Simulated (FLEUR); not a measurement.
# Magnetic order in a calculation of CoTe

CoTe, hexagonal, space group P6₃/mmc (No. 194). Collinear spins, PBE+U in FLEUR. Red arrows stand for moments up, blue ones for moments down; the arrows' direction in space is only a way to draw them. Other atoms are drawn small. Thin lines mark a cell that repeats in the calculation.

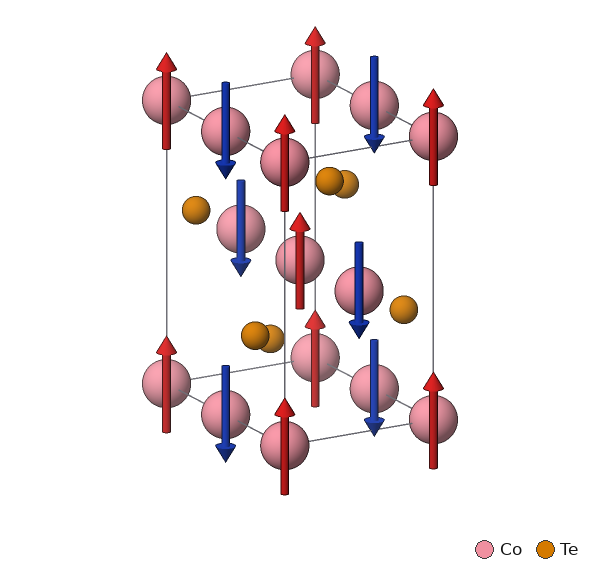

The Co atoms carry 1.49 μB each, as FLEUR attributes them to the atoms. Counted once each, as many moments point up as down, so the order is antiferromagnetic; the picture shows some atoms more than once. Seen from any one Co atom, both Co at 2.68 Å are antiparallel; of the 6 Co at 3.89 Å, 2 are parallel and 4 antiparallel; of the 12 Co at 4.72 Å, 8 are parallel and 4 antiparallel. One run doesn't tell whether another order has a lower energy.

Run time: 5.2 min on 8 MPI ranks of Arm Neoverse V2, shared host (FLEUR, SCF, PBE+U, LAPW, spin-polarised, CoTe, 8 atoms, k-mesh 8×4×4).
